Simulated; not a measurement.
# S_N (+1) in a 104-atom cell of Li9S3N (Pm-3m), part 2 of 2

One charge state (+1) of a antisite in Li9S3N (Pm-3m), run in a cell of 104 host atoms with 1 N taken out and 1 S put in.

Plane-wave PAW DFT, PBEsol and LDA; relaxation and single points of a defect supercell at fixed charge in a uniform background.

So far: The structure; Relaxing the atoms, PBEsol.

## 3. Levels and charges at this geometry

Level of this step: plane-wave PAW DFT, PBEsol; single point of a charged defect supercell on the structure relaxed with PBEsol.

The relaxed structure is kept and the sampling changed to a 2×2×2 shifted mesh. This run also reports how far each state near the gap is spread.

The sampling is now a 2×2×2 shifted mesh.

File qp1.point/input.yaml:

```yaml
crystal:
  checkpoint: "../qp1.relax.run"
  host: checkpoint
total_charge: 1
basis:
  ecutwfc: 420
  xc_grid: 2
hamiltonian:
  xc: pbesol
kpoints:
  mp_grid: { grid: [2, 2, 2], shift: [0.5, 0.5, 0.5] }
scf:
  occupations: { method: fermi_dirac, width: 0.01 }
  max_iter: 60
output:
  forces: true
  eigenvalues: true
  charged_corrections:
    epsilon: 4.54
    static_epsilon: 11.18
    defect_position: [0.5, 0.5, 0.5]
  eigenstates: { localisation: true }
  populations: true
  band_densities: [{ bands: [v1, v1] }, { bands: [c1, c1] }]
  write_density: true
  write_potential: true
  volumetric_format: npy
  elf: true
checkpoint:
  read: "../qp1.relax.run"
  write: "../qp1.point.run"
  compress: false
  write_wavefunctions: false
  write_every: 100000
```

Started as:

```
$ dft run input.yaml --threads 4 --pin off --max-ram 7536MiB --backend cpu --events-out ev --progress --plain --runs-dir out
```

Numbers of over 12 decimals in the logs are rounded to 6 here.

The program printed:

```text
[...]
crystal.checkpoint: the structure is that of <dir>, a `relax` run, at its step 5: its result, under pbesol at a charge of 1 e; 104 atoms read, 0 with a starting moment; crystal.structure_sha256 for this input is
[...]
Crystal: 104 atoms, lattice volume = 1298.402 Å³
Basis set: ecut = 420 eV, 25413 PW (Γ), exchange–correlation on 150×150×150 points (8 copies of the dense FFT grid, shifted against one another)
Bands: 304, of which v1, the nominal top of the filled ones, is band 200 counted from 1 (199 counted from 0)
Symmetry: 1 space group operations
[...]
k-points: 4 of 8 (time reversal used)
[...]
Stability of the state it starts from, as read at its close in the unpolarized treatment: not read negative (Ritz values of 1 − χ₀K, real part plus size of imaginary part, from 1.1 to 1.6, by its mixing steps under no symmetry)
[...]
iter 1 solved again at ethr=2.77e-7 eV; its pass at ethr=3.10e-3 eV (dr2=1.11e-3 eV) is discarded
[...]
SCF iter   6: F=-39505.650338 eV  HF=-39505.650338 eV  |F-HF|=4.37e-10  |Δ(HF+E_count)|=   3.48e-9  Δρ=1.98e-7  dr2=8.16e-10  ethr=1.59e-12  ⟨swp⟩=4.0  Hψ=4556  notcnv=0
SCF 1 converged in 6 iterations: F = -39505.650338 eV  dr2 = 8.16e-10
[...]
SCF converged after 6 iterations
Free energy (F): -39505.650338 eV
[...]
Internal energy: -39505.650338 eV  (E = F + TS)
E sigma→0 (E₀):  -39505.650338 eV
Fermi energy:    5.226369 eV
[...]
--- Forces (eV/Å), atoms counted from 1 ---
  atom   1  Li    -0.00554426    -0.00241412    -0.00619157
  atom   2  Li    -0.00141350    -0.00313526    -0.00296229
  atom   3  Li     0.00775363     0.00623313     0.00648710
  [... 15 atoms left out ...]
  atom  19  Li     0.00015571    -0.00228450    -0.00816393
  [... 7 atoms left out ...]
  atom  27  Li    -0.00252256    -0.00850432    -0.00149685
  [... 16 atoms left out ...]
  atom  44  Li     0.00859405     0.00133498     0.00101026
  [... 15 atoms left out ...]
  atom  60  Li    -0.00725766    -0.00226238    -0.00292168
  [... 8 atoms left out ...]
  atom  69  Li     0.00185807     0.00733127     0.00211626
  [... 17 atoms left out ...]
  atom  87  Li     0.00150050     0.00492499     0.00753961
  [... 5 atoms left out ...]
  atom  93  Li    -0.00596898    -0.00697544    -0.00839345
  [... 7 atoms left out ...]
  atom 101  S     -0.00239074    -0.00248536    -0.00026180
  [... 2 atoms left out ...]
  atom 104  S     -0.00261617    -0.00200869     0.00224587
  max |Σ_I F_I| component: 7.18e-6 eV/Å
--- Charged-cell corrections in eV (Makov–Payne, q = +1.000 e, ε = 4.540 of the electrons, 11.180 with the ions) ---
[...]
E_corr1          = +0.412447  (monopole, q²α_M/2εL)
  F Makov-Payne    = n/a  (the rows are of the electrons' constant alone; dft place-levels tells what screens the charge)
[...]
--- Band table (eV) ---
[...]
[... further k-points left out ...]
--- Löwdin populations: 104 sites ---
  site symbol       q [e]
     0     Li      2.3599
     1     Li      2.3592
     2     Li      2.3592
  [... 15 atoms left out ...]
    18     Li      2.3592
  [... 7 atoms left out ...]
    26     Li      2.3592
  [... 16 atoms left out ...]
    43     Li      2.3592
  [... 15 atoms left out ...]
    59     Li      2.3592
  [... 8 atoms left out ...]
    68     Li      2.3592
  [... 17 atoms left out ...]
    86     Li      2.3592
  [... 5 atoms left out ...]
    92     Li      2.3592
  [... 7 atoms left out ...]
   100      S      7.0866
  [... 2 atoms left out ...]
   103      S      7.1371
  spilling = 0.015461 (of n_electrons = 400.000000)
--- Band densities, each state counted as filled ---
  window                                       electrons  max residual (eV)  cut levels
  bands: [v1, v1]                               2.000000            5.7e-10           1
  bands: [c1, c1]                               2.000000             3.0e-6           4
```

Wall time 3.3 min (4 threads of Arm Neoverse V1, shared host); peak memory 5.2 GiB.

Under PBEsol at a 2×2×2 shifted mesh the largest force component on this structure is 0.01 eV/Å.

States next to the filling edge at the first k-point, on the run's own zero (eigenstates.tsv). The participation number counts the atoms that a state is spread over, of 104; bands count from 0.

```csv
spin,band,energy (eV),occupation,participation,largest share on,share
both,194,3.579,2.00,13.5,N52,0.17
both,195,3.622,2.00,18.9,N91,0.09
both,196,3.636,2.00,13.3,N39,0.20
both,197,3.636,2.00,13.3,N65,0.18
both,198,3.725,2.00,18.6,N78,0.13
both,199,3.725,2.00,18.6,N52,0.13
both,200,6.727,0.00,91.3,Li19,0.01
both,201,6.727,0.00,91.3,Li27,0.01
both,202,6.979,0.00,48.6,Li46,0.04
both,203,7.589,0.00,98.5,Li46,0.02
both,204,7.589,0.00,98.6,Li20,0.02
```

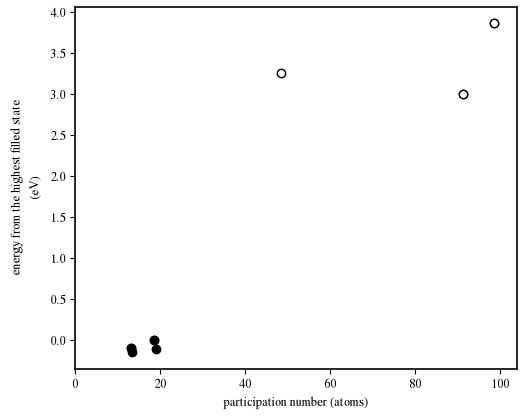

States next to the filling edge at the first k-point: energy against spread. Filled marks are occupied, open marks empty.

Under PBEsol at the first k-point of a 2×2×2 shifted mesh, the highest filled state is spread over 19 of 104 atoms, and the lowest empty one, 3.00 eV above it, is spread over 91 of 104 atoms.

Valence electrons by atom (Löwdin), nearest atoms first, with the excess over far atoms of the same element, which can also hold differences between inequivalent host sites (the log counts sites from 0):

```csv
atom,distance from the centre (Å),electrons,excess
S104,0.01,7.137,0.051
Li87,2.32,2.359,0.000
Li93,2.32,2.359,0.000
Li44,2.32,2.359,0.000
Li27,2.32,2.359,0.000
Li69,2.33,2.359,0.000
Li60,2.33,2.359,0.000
Li19,2.33,2.359,0.000
```

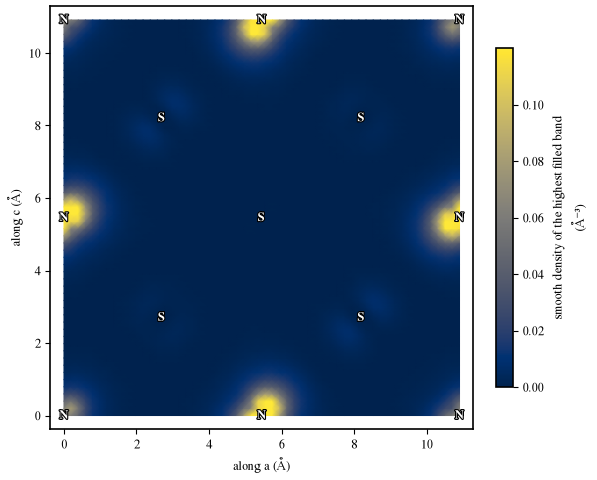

Smooth density of the highest filled band in the ac plane at fractional y = 0.500, through the centre, with atoms of S and N within 0.45 Å of it.

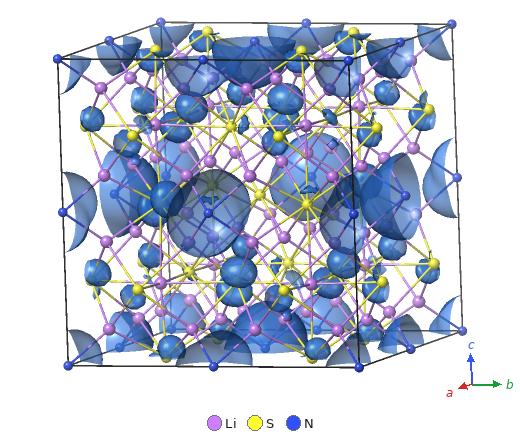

Surface of smooth density of the highest filled band = 0.0034 Å⁻³, which holds about 70 % of the integral of its size.

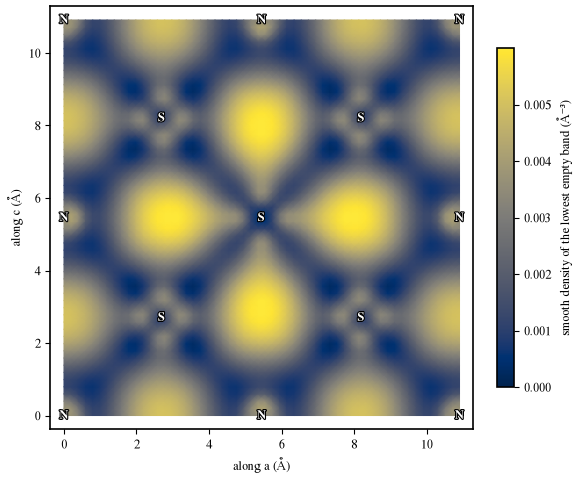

Smooth density of the lowest empty band in the ac plane at fractional y = 0.500, through the centre, with atoms of S and N within 0.45 Å of it.

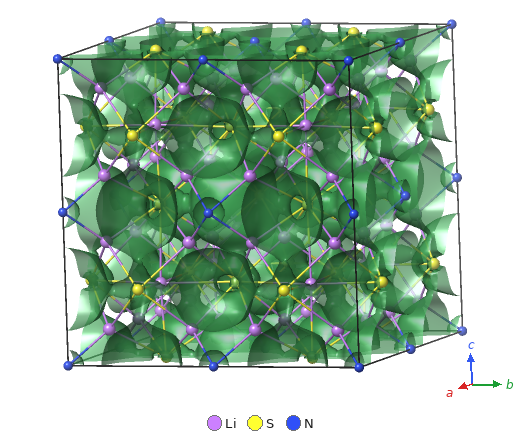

Surface of smooth density of the lowest empty band = 0.0018 Å⁻³, which holds about 70 % of the integral of its size.

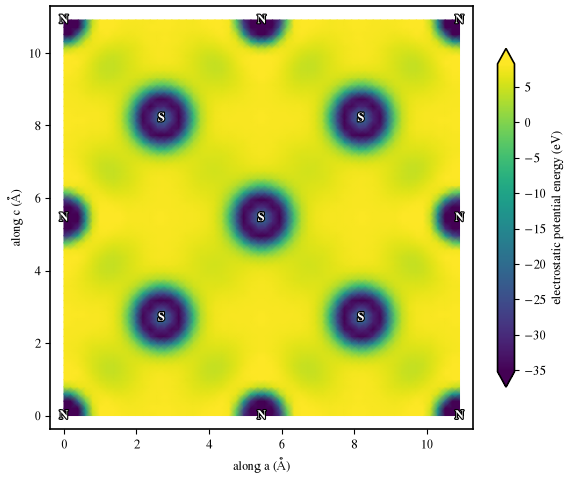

Electrostatic potential energy in the ac plane at fractional y = 0.500, through the centre, with atoms of S and N within 0.45 Å of it. With pseudopotentials it is smooth inside the atoms' cores, unlike the true potential.

## 4. Levels and charges at this geometry, LDA

LDA on the same structure is run to see how far the result rests on the functional, though not on the errors that semilocal functionals share; the sampling changes too, to one point at (¼, ¼, ¼), so differences hold both changes. This run also reports how far each state near the gap is spread.

The sampling is now one point at (¼, ¼, ¼).

qp1.lda/input.yaml, as its differences from qp1.point/input.yaml of step 3:

```diff
@@ -8,5 +8,5 @@
 hamiltonian:
-  xc: pbesol
+  xc: lda
 kpoints:
-  mp_grid: { grid: [2, 2, 2], shift: [0.5, 0.5, 0.5] }
+  mp_grid: { grid: [1, 1, 1], shift: [0.25, 0.25, 0.25] }
 scf:
@@ -27,6 +27,4 @@
   volumetric_format: npy
-  elf: true
 checkpoint:
-  read: "../qp1.relax.run"
-  write: "../qp1.point.run"
+  write: "../qp1.lda.run"
   compress: false
```

The program printed:

```text
[...]
Crystal: 104 atoms, lattice volume = 1298.402 Å³
Basis set: ecut = 420 eV, 25413 PW (Γ), exchange–correlation on 150×150×150 points (8 copies of the dense FFT grid, shifted against one another)
Bands: 304, of which v1, the nominal top of the filled ones, is band 200 counted from 1 (199 counted from 0)
Symmetry: 1 space group operations
[...]
k-points: 1
[...]
SCF iter   1: F=—  HF=-38998.900985 eV  |F-HF|=—  |Δ(HF+E_count)|=         —  Δρ=5.84e-3  dr2=3.52e-1  ethr=1.77e-3  ⟨swp⟩=6.0  Hψ=1290  notcnv=0  defer=71
[...]
SCF iter   7: F=-38998.486543 eV  HF=-38998.486543 eV  |F-HF|=2.25e-8  |Δ(HF+E_count)|=   1.53e-7  Δρ=1.72e-6  dr2=4.22e-8  ethr=2.50e-11  ⟨swp⟩=22.0  Hψ=2693  notcnv=0
SCF 1 converged in 7 iterations: F = -38998.486543 eV  dr2 = 4.22e-8
[...]
SCF converged after 7 iterations
Free energy (F): -38998.486543 eV
[...]
max |Σ_I F_I| component: 1.72e-6 eV/Å
[...]
E_corr1          = +0.412447  (monopole, q²α_M/2εL)
[...]
--- Band table (eV) ---
[...]
--- Löwdin populations: 104 sites ---
  site symbol       q [e]
     0     Li      2.3600
     1     Li      2.3586
     2     Li      2.3587
[...]
18     Li      2.3598
[...]
26     Li      2.3598
[...]
43     Li      2.3598
[...]
59     Li      2.3598
[...]
68     Li      2.3598
  [... 17 atoms left out ...]
    86     Li      2.3598
  [... 5 atoms left out ...]
    92     Li      2.3587
  [... 7 atoms left out ...]
   100      S      7.0799
  [... 2 atoms left out ...]
   103      S      7.1302
  spilling = 0.015939 (of n_electrons = 400.000000)
--- Band densities, each state counted as filled ---
  window                                       electrons  max residual (eV)  cut levels
  bands: [v1, v1]                               2.000000             2.8e-9           1
  bands: [c1, c1]                               2.000000             1.4e-4           1
[key lines of the parts left out:]
Fermi energy:    5.040722 eV
```

Elapsed: 42 s, on 4 threads; peak memory 2 GiB.

Under LDA at one point at (¼, ¼, ¼) the largest force component on this structure is 0.03 eV/Å.

Under LDA at one point at (¼, ¼, ¼), the highest filled state is spread over 19 of 104 atoms, and the lowest empty one, 3.00 eV above it, is spread over 91 of 104 atoms.

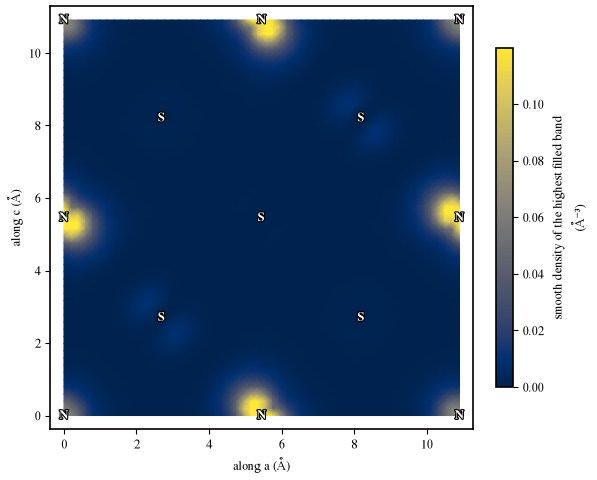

Smooth density of the highest filled band in the ac plane at fractional y = 0.500, through the centre, with atoms of S and N within 0.45 Å of it.

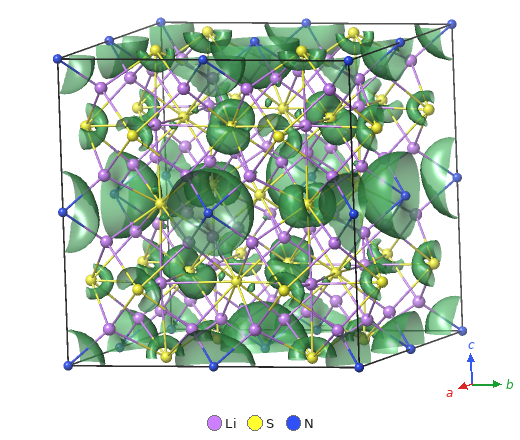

Surface of smooth density of the highest filled band = 0.0036 Å⁻³, which holds about 70 % of the integral of its size.

From the caveats of place-levels on the PBEsol run of this state at a 2×2×2 shifted mesh, each cut to its opening words:

- charge +1: it parts from the run at its places by a charge that spreads by about 4.3 Å along one vector (1.9 Å or more is wide), by its potential at epsilon 4.54, taken [...]
- charge +1: its displacements don't fall off away from the defect: farther atoms stand 0.024 Å off the host's places

## 5. Results

```yaml
charge: +1
total_moment: none, the run has no spin polarisation
energy_gained_in_the_first_finished_relaxation_of_this_state_as_set_up: 3.11 eV, from the randomly displaced start
largest_displacement_from_the_ideal_sites_pbesol: 0.28 Å
neighbours_of_s104_pbesol: Li 2.32, Li 2.33, Li 2.33, Li 2.33, Li 2.33, Li 2.33, Li 2.33, Li 2.33 Å
move_of_s104_off_its_site: 0.00 Å
highest_filled_state_at_the_first_k_point_pbesol_2x2x2_shifted_mesh: spread over 19 of 104 atoms
lowest_empty_state_at_the_first_k_point_pbesol_2x2x2_shifted_mesh: 3.00 eV above it, spread over 91 of 104 atoms
highest_filled_state_at_the_first_k_point_lda_one_point_at: spread over 19 of 104 atoms
lowest_empty_state_at_the_first_k_point_lda_one_point_at: 3.00 eV above it, spread over 91 of 104 atoms
```

At charge +1 the cell relaxes by 3.11 eV from its start (a figure that depends in part on that start) in its first finished relaxation; after the last one (PBEsol) atoms stand up to 0.28 Å from the ideal sites; at the first k-point (PBEsol, 2×2×2 shifted mesh) the highest filled state is spread over 19 of 104 atoms and the lowest empty one lies 3.00 eV above it. place-levels (PBEsol) holds charge +1 at 0 μB, and puts (+1/0) at 2.44 eV (with band filling) above the valence top, with a gap of 2.37 eV. The energy fell by 3.106 eV from the randomly displaced start; against the sites as typed, Li3 ends farthest off, by 0.28 Å, once the mean shift is taken out. Against a neutral run at the same places, place-levels reads the difference in charge as wide (4.29 Å where it is widest against the cell, wide from 1.89 Å); the carrier so read can be that of either run. Limits (PBEsol results): PBEsol makes the gap too small and tends to spread out bound carriers.

[Logs are printed without paths, hosts, clocks, repeated set-up lines and the standing remarks that a program may print on its own settings, such as how far it seeks lower states.]

[Hosts, paths, dates, database ids (printed as entryN), source tags and the programs' standing remarks are cut or masked in the printed files.]

[A defect's name tells the site on which it was built; relaxed atoms can leave that site.]

[For some hosts the program warned that the k-mesh of the response run may be too coarse for force constants and the static dielectric constant; such warnings are not shown here.]
